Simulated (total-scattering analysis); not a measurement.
# Heating the spinel solid solution Mg(Fe₀.₆₉,Al₀.₃₁)₂O₄: energy and volume

448 atoms of the spinel solid solution Mg(Fe₀.₆₉,Al₀.₃₁)₂O₄ were heated step by step at zero pressure. The method: classical molecular dynamics, Morse and Coulomb pair potential with partial charges (Pedone, Malavasi, Menziani, Cormack and Segre, J. Phys. Chem. B 110, 11780 (2006)). Each point is an average over 5.2 ps; the energy holds the mean potential energy and 3/2 kT of motion. The runs at 1840 and 3200 K are left out, neither a sound crystal nor a full liquid.

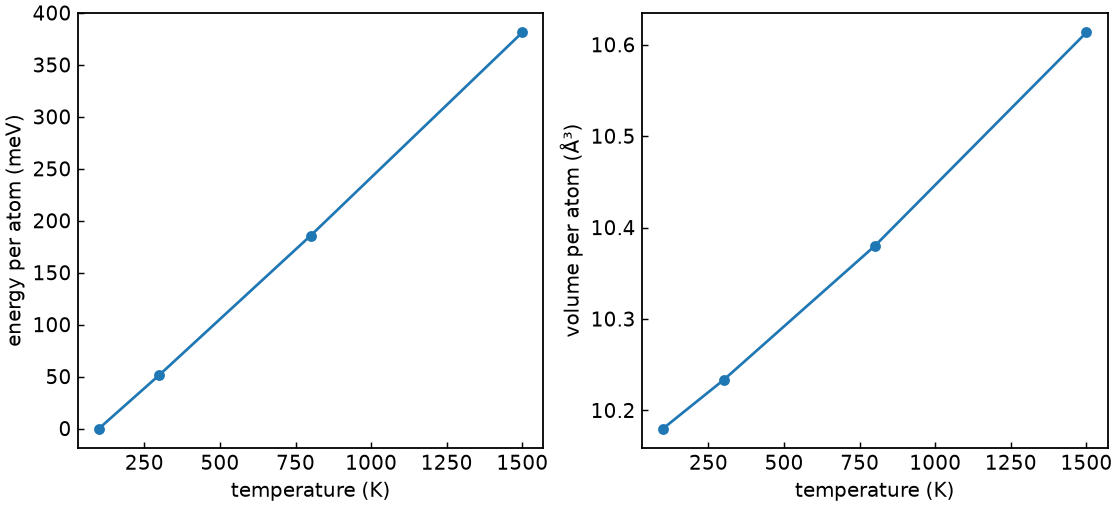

In the crystal the energy rises in a nearly straight line. Up to 800 K its slope is 3.08 k per atom (k is Boltzmann's constant). Classical mechanics gives 3 k for atoms on harmonic springs, half in motion and half in the springs: the rule of Dulong and Petit. Quantum effects, which this run leaves out, would lower it at low temperature. The volume per atom grows with it. A straight line up to 800 K means a linear expansion coefficient of 9.3 × 10⁻⁶ per K (a third of the relative slope of the volume). That is this potential's value, not a measured one. None of the runs shown melted in its few picoseconds. A small perfect crystal without a surface can be heated well beyond its melting point before it melts.

```
T (K)    state  energy from the first point (meV/atom)  volume (Å³/atom)
  100  crystal                                     0.0            10.180
  300  crystal                                    51.7            10.233
  800  crystal                                   185.7            10.380
 1500  crystal                                   381.3            10.613
```

Values given without a source come from calculations.

The run (LAMMPS, dynamics of 58165 steps in all, Mg8Al5Fe11O32, 448 atoms) took 2.3 min on 1 thread of Arm Neoverse V1, shared host.
